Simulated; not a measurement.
Single-point calculation of ZnSnO$_{3}$

System: ZnSnO$_{3}$ (10 atoms in the cell).
Method: DFT PBE, scalar-relativistic, plane waves, PAW, no spin polarisation.

The structure derives from a Materials Project entry. It belongs to a series of runs on one base structure; here: band edges sought over the zone.

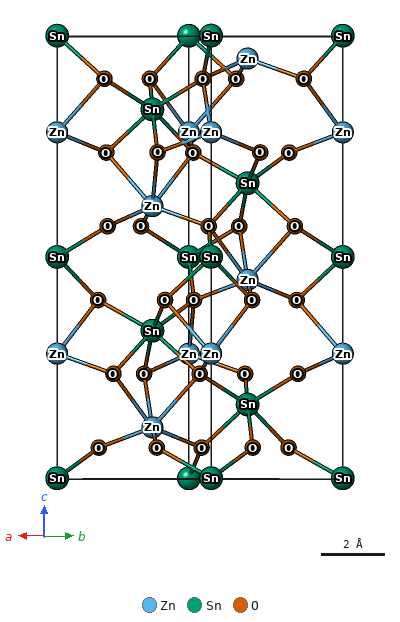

Figure 1. The structure (ball-and-stick view of the cell 3 times as large as that of the calculation, set on its symmetry axes, seen at an oblique angle).

### Input file
```yaml
crystal:
  lattice:
    - [2.6711437736, 1.5421855767, 4.73663764]
    - [-2.6711437736, 1.5421855767, 4.73663764]
    - [0.0, -3.0843711534, 4.73663764]
  atoms:
    - { symbol: Zn, position: [0.2833957694, 0.2833957694, 0.2833957694] }
    - { symbol: Zn, position: [0.7833957694, 0.7833957694, 0.7833957694] }
    - { symbol: Sn, position: [0.0018587157, 0.0018587157, 0.0018587157] }
    - { symbol: Sn, position: [0.5018587157, 0.5018587157, 0.5018587157] }
    - { symbol: O, position: [0.8933014632, 0.2133780834, 0.6066649684] }
    - { symbol: O, position: [0.6066649684, 0.8933014632, 0.2133780834] }
    - { symbol: O, position: [0.2133780834, 0.6066649684, 0.8933014632] }
    - { symbol: O, position: [0.1066649684, 0.7133780834, 0.3933014632] }
    - { symbol: O, position: [0.7133780834, 0.3933014632, 0.1066649684] }
    - { symbol: O, position: [0.3933014632, 0.1066649684, 0.7133780834] }
basis:
  ecutwfc: 420
  xc_grid: 2
kpoints:
  mp_grid: { grid: [6, 6, 6] }
  band_path: { path: [VBM, CBM], npoints: 2 }
hamiltonian:
  xc: pbe
scf:
  occupations: { method: gaussian, width: 0.01 }
output:
  forces: true
  stress: true
  eigenvalues: true
```

Command:
```bash
dft run input.yaml --threads 4 --pin off --max-ram 10240MiB --backend cpu --events-out ev --progress --plain --runs-dir out
```

### Output
```
Engine: dft, aarch64-unknown-linux-gnu
Pseudopotentials: kind: paw
Pseudopotential: Zn, paw, valence charge 12, recommended cutoff 420 eV (normal), Zn.paw
Pseudopotential: Sn, paw, valence charge 14, recommended cutoff 420 eV (normal), Sn.paw
Pseudopotential: O, paw, valence charge 6, recommended cutoff 420 eV (normal), O.paw
Functional definition: PBE
  parameter kappa = 0.804
  parameter beta = 0.06672455060314922
  exchange = pbe_x(kappa = kappa, mu = beta*pi^2/3)
  correlation = pbe_c(beta = beta)
Crystal: 10 atoms, lattice volume = 117.073 Å³
Basis set: ecut = 420 eV, 2283 PW (Γ), exchange–correlation on 80×80×80 points (8 copies of the dense FFT grid, shifted against one another)
Bands: 54, of which v1, the nominal top of the filled ones, is band 44 counted from 1 (43 counted from 0)
Symmetry: 6 space group operations
Space group: R3c (ITA 161), of the structure as read, at distance tolerance 4.9e-5 Å
k-points: 32 of 216 (time reversal used)
Non-local potential: Zn, projectors of the file, l = 0: 2, l = 1: 2, l = 2: 3, l = 3: 1
Non-local potential: Sn, projectors of the file, l = 0: 2, l = 1: 2, l = 2: 2, l = 3: 2
Non-local potential: O, projectors of the file, l = 0: 2, l = 1: 2, l = 2: 1
PAW form: soft (Blöchl's): semilocal exchange-correlation on the pseudo side does not see the compensation charge
PAW one-centre angular grid: Zn, 590 points (default); XC on 64 Gauss nodes
PAW one-centre angular grid: Sn, 590 points (default); XC on 64 Gauss nodes
PAW one-centre angular grid: O, 110 points (default); XC on 64 Gauss nodes
Initial density: superposition of atomic densities (neutral atoms: chi_scale 0, normalization atom), corrected by the library's trained network
Initial wavefunctions: pseudopotential atomic-orbital guess
Functional: x = pbe(κ = 0.804, μ = 0.2195149727645171), c = pbe(β = 0.06672455060314922)
SCF iter   1: F=—  HF=-22091.229676 eV  |F-HF|=—  |Δ(HF+E_count)|=         —  Δρ=1.53e-3  dr2=1.59e-3  ethr=1.77e-3  ⟨swp⟩=6.3  Hψ=7141  notcnv=0  defer=2
preconditioner: auto → Resta (q_TF=auto, 2.602 Å⁻¹)  ε∞=4.8  [insulator: Δε(μ)=1.102 eV  Ē_g=16.547 eV  σ=0.010 eV  W_gap=1.00  n_scr=32 (ndim 8)  ℏωp=32.2 eV  f_vac=0.015  D(μ)=0.00/eV (n_scr^D=0)  ε∞_Penn≈4.8]
SCF iter   2: F=—  HF=-22091.232372 eV  |F-HF|=—  |Δ(HF+E_count)|=   2.70e-3  Δρ=7.11e-4  dr2=3.74e-4  ethr=1.80e-6  ⟨swp⟩=2.2  Hψ=3653  notcnv=0  defer=129
SCF iter   3: F=—  HF=-22091.232682 eV  |F-HF|=—  |Δ(HF+E_count)|=   3.09e-4  Δρ=2.52e-4  dr2=7.54e-5  ethr=4.25e-7  ⟨swp⟩=2.0  Hψ=2613  notcnv=0  defer=129
SCF iter   4: F=—  HF=-22091.232710 eV  |F-HF|=—  |Δ(HF+E_count)|=   2.81e-5  Δρ=1.16e-4  dr2=6.83e-6  ethr=8.57e-8  ⟨swp⟩=2.0  Hψ=2484  notcnv=0  defer=129
SCF iter   5: F=—  HF=-22091.232707 eV  |F-HF|=—  |Δ(HF+E_count)|=   2.25e-6  Δρ=3.51e-5  dr2=1.01e-6  ethr=7.76e-9  ⟨swp⟩=2.0  Hψ=2471  notcnv=0  defer=129
SCF iter   6: F=—  HF=-22091.232708 eV  |F-HF|=—  |Δ(HF+E_count)|=   5.27e-7  Δρ=1.16e-5  dr2=1.19e-7  ethr=1.15e-9  ⟨swp⟩=2.0  Hψ=2451  notcnv=0  defer=129
SCF iter   7: F=-22091.232708 eV  HF=-22091.232708 eV  |F-HF|=2.76e-10  |Δ(HF+E_count)|=   7.89e-8  Δρ=3.12e-6  dr2=9.31e-9  ethr=1.14e-10  ⟨swp⟩=10.1  Hψ=7626  notcnv=0
SCF 1 converged in 7 iterations: F = -22091.232708 eV  dr2 = 9.31e-9
  greatest PAW one-centre occupation: 0.995 electrons in one spin orbital (limit 2), on the Sn atom at site 3 (counted from 0), in its partial waves of l = 2
NSCF: frozen V_eff on 32 k-points
NSCF: frozen V_eff on 32 k-points
NSCF: frozen V_eff on 21 k-points
NSCF: frozen V_eff on 3 k-points
NSCF: frozen V_eff on 3 k-points
NSCF: frozen V_eff on 3 k-points
NSCF: frozen V_eff on 3 k-points
NSCF: frozen V_eff on 3 k-points
NSCF: frozen V_eff on 3 k-points
SCF converged after 7 iterations
Free energy (F): -22091.232708 eV
Harris-Foulkes:  -22091.232708 eV  (|F-HF|=2.76e-10)
Internal energy: -22091.232708 eV  (E = F + TS)
E sigma→0 (E₀):  -22091.232708 eV
Fermi energy:    9.177160 eV
--- Per-component energies (eV) ---
  E_band       = -18.299911
  E_kinetic    = 1688.491081
  E_local      = -6554.246039  (includes V_loc(G=0)·N_el)
  E_nonlocal   = 1471.173039
  E_hartree    = 3000.012281
  E_xc         = -1472.978522
  E_vxc        = -851.268822  (∫ρ·V_xc dr)
  E_paw        = -12910.643684  (= ΣΔE_a)
  E_vpaw       = -1772.484140  (= ΣTr[D̂ρ^β])
  E_aug_tail   = 0.013808  (compensation charges beyond the density's cutoff)
  E_ewald      = -7313.054673
  E_smearing   = -0.000000  (= −TS)
  E_closure    = 0.000000  (closes the sum)
  Σ components = -22091.232708   (vs F -22091.232708, Δ=0.00e0)
--- Forces (eV/Å), atoms counted from 1 ---
  atom   1  Zn    -0.00000000     0.00000000     0.00012979
  atom   2  Zn     0.00000000     0.00000000     0.00012979
  atom   3  Sn     0.00000000     0.00000000     0.00134693
  atom   4  Sn    -0.00000000     0.00000000     0.00134693
  atom   5  O     -0.00121416     0.00025459    -0.00049839
  atom   6  O      0.00038660    -0.00117879    -0.00049839
  atom   7  O      0.00082757     0.00092420    -0.00049839
  atom   8  O     -0.00082757     0.00092420    -0.00049839
  atom   9  O      0.00121416     0.00025459    -0.00049839
  atom  10  O     -0.00038660    -0.00117879    -0.00049839
  max |Σ_I F_I| component: 3.69e-5 eV/Å
--- Stress (GPa, compression-positive) ---
       -0.032928       0.000000       0.000000
        0.000000      -0.032928      -0.000000
        0.000000      -0.000000      -0.028184
  P = ⅓ Tr σ = -0.0313 GPa (-0.313 kbar)
--- Band table (eV; the first three rows and the last of 32) ---
  k-point 0: bands = ["-11.9788", "-11.9788", "-11.4193", "-11.4193", "-11.3271", "-11.2994", "-11.2994", "-11.2559", "-11.2357", "-11.2357", "-9.6971", "-8.0766", "-8.0554", "-8.0554", "-6.8166", "-6.8166", "0.5714", "3.1901", "3.1901", "3.8658", "3.8658", "3.8967", "3.9718", "4.4198", "4.4198", "4.4772", "4.4772", "4.4882", "4.7217", "4.7723", "4.7723", "5.3325", "5.6460", "5.8387", "5.8387", "7.4874", "7.4874", "7.8719", "7.8719", "8.1270", "8.1294", "8.1294", "8.6280", "8.6280", "9.7262", "14.2161", "14.6416", "16.0163", "16.8672", "16.8672", "17.2745", "18.1763", "19.2672", "19.3677"]
  k-point 1: bands = ["-11.9497", "-11.9491", "-11.4724", "-11.4670", "-11.3146", "-11.2955", "-11.2932", "-11.2587", "-11.2414", "-11.2404", "-9.5965", "-8.1748", "-7.9846", "-7.9807", "-6.9250", "-6.8966", "0.7158", "2.8759", "3.2844", "3.8313", "3.8452", "3.9173", "3.9651", "4.2191", "4.2684", "4.4412", "4.5337", "4.5478", "4.7396", "4.9578", "5.0434", "5.5452", "5.7323", "6.1082", "6.2710", "6.8788", "7.3398", "7.4341", "7.7780", "7.9276", "8.1151", "8.2299", "8.4832", "8.5823", "10.5662", "14.4034", "14.5014", "15.6572", "16.5346", "17.0916", "17.7049", "18.0157", "19.1064", "19.1696"]
  k-point 2: bands = ["-11.8649", "-11.8640", "-11.5935", "-11.5875", "-11.2975", "-11.2848", "-11.2815", "-11.2669", "-11.2538", "-11.2510", "-9.3120", "-8.4848", "-7.7902", "-7.7436", "-7.1911", "-7.1168", "1.1152", "2.2734", "3.5476", "3.7226", "3.7453", "3.9008", "4.0063", "4.2597", "4.2855", "4.4148", "4.5634", "4.6027", "4.7884", "4.9692", "5.3465", "5.7803", "5.9248", "6.3417", "6.6201", "6.7137", "6.9978", "7.1278", "7.5916", "7.6443", "8.0236", "8.1191", "8.3761", "8.4839", "11.8390", "13.9082", "14.4407", "15.5398", "16.3616", "17.0605", "17.8595", "18.3378", "18.9657", "18.9767"]
  k-point 31: bands = ["-11.7294", "-11.7294", "-11.7294", "-11.7294", "-11.2959", "-11.2959", "-11.2663", "-11.2663", "-11.2663", "-11.2663", "-8.9706", "-8.9706", "-7.4365", "-7.4365", "-7.4365", "-7.4365", "2.1210", "2.1210", "3.8354", "3.8354", "3.8354", "3.8354", "4.0193", "4.0193", "4.2883", "4.2883", "4.2883", "4.2883", "5.4636", "5.4636", "5.4636", "5.4636", "5.5009", "5.5009", "6.3173", "6.3173", "7.1970", "7.1970", "7.1970", "7.1970", "8.3724", "8.3724", "8.3724", "8.3724", "12.7572", "12.7572", "15.5701", "15.5701", "17.0673", "17.0673", "18.3358", "18.3358", "18.3358", "18.3358"]
```

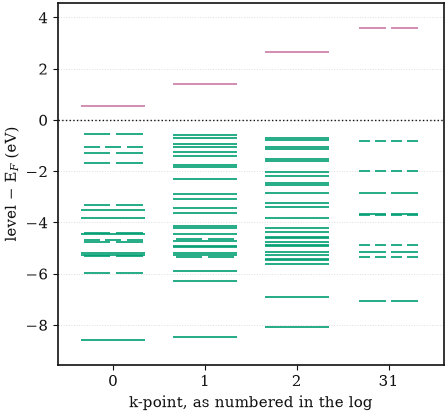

Figure 2. Kohn–Sham levels near the Fermi level (dotted) at the few k-points that the log prints; levels within 0.02 eV of each other stand side by side. Among these points the highest filled and lowest empty levels are 1.10 eV apart, which is the gap on the mesh.

### Summary

- outcome: converged
- space group (tolerance 0.01 Å): R3c (161)
- electrons treated: 88
- free energy: −22091.2327 eV
- Fermi energy: 9.177 eV
- gap on the k-point mesh: 1.10 eV
- gap on the band path: 1.10 eV
- pressure: −0.03 GPa
- largest force (length of the vector): 0.001 eV/Å
- hardware: 4 threads of Arm Neoverse V2, 128 GiB of memory available, shared host
- wall time: 17 s (CPU time 64 s)
- peak memory: 0.52 GiB
